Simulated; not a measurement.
# TaC: simulated valence spectra at two photon energies

TaC (space group Fm3̄m, No. 225); a = 4.446 Å. An LDA calculation by the program (a plane-wave cutoff of 420 eV and 14 × 14 × 14 k-points); the density of states was taken on 26 × 26 × 26 k-points. Each shell's density of states is weighted with its atomic cross section and its angular factor (linearly polarised light, analyser at 30°) and broadened (Gaussian of 0.6 eV, Lorentzian of 0.05 eV growing by 0.05 eV per eV of depth).

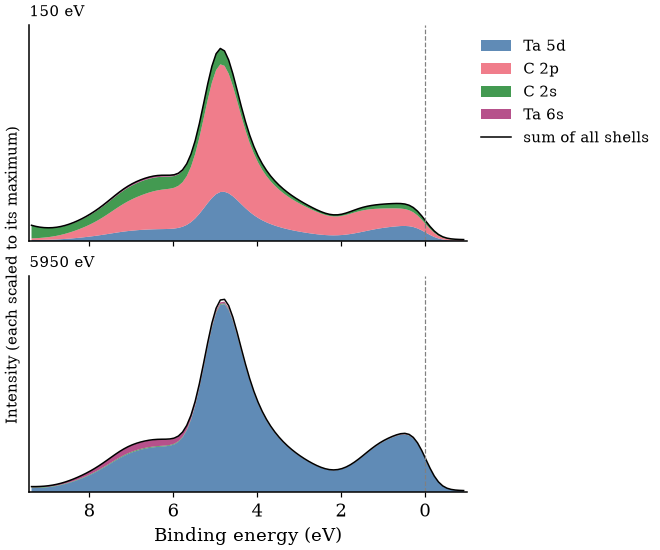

At 150 eV the plotted intensity is mainly C 2p (61 %) with Ta 5d (24 %) and C 2s (14 %). At 5950 eV the plotted intensity is nearly all Ta 5d (95 %). The share of Ta 5d grows the most on going to the higher photon energy. Between 150 and 5950 eV the cross section per electron falls by a factor of 590000 for C 2p and of 230 for Ta 5d. Another strong line lies outside the plot: C 2s at 11.6 eV (with 150 eV photons).

Kohn–Sham levels stand in for ionisation energies here, which is an approximation. The run has no spin–orbit coupling, which matters for Ta.

Measured cost: 4.4 s on 2 threads of Arm Neoverse V2, shared host (SCF, bands and DOS, LDA, TaC, 2 atoms, k-mesh 14×14×14, cutoff 420 eV, dense mesh 26×26×26).
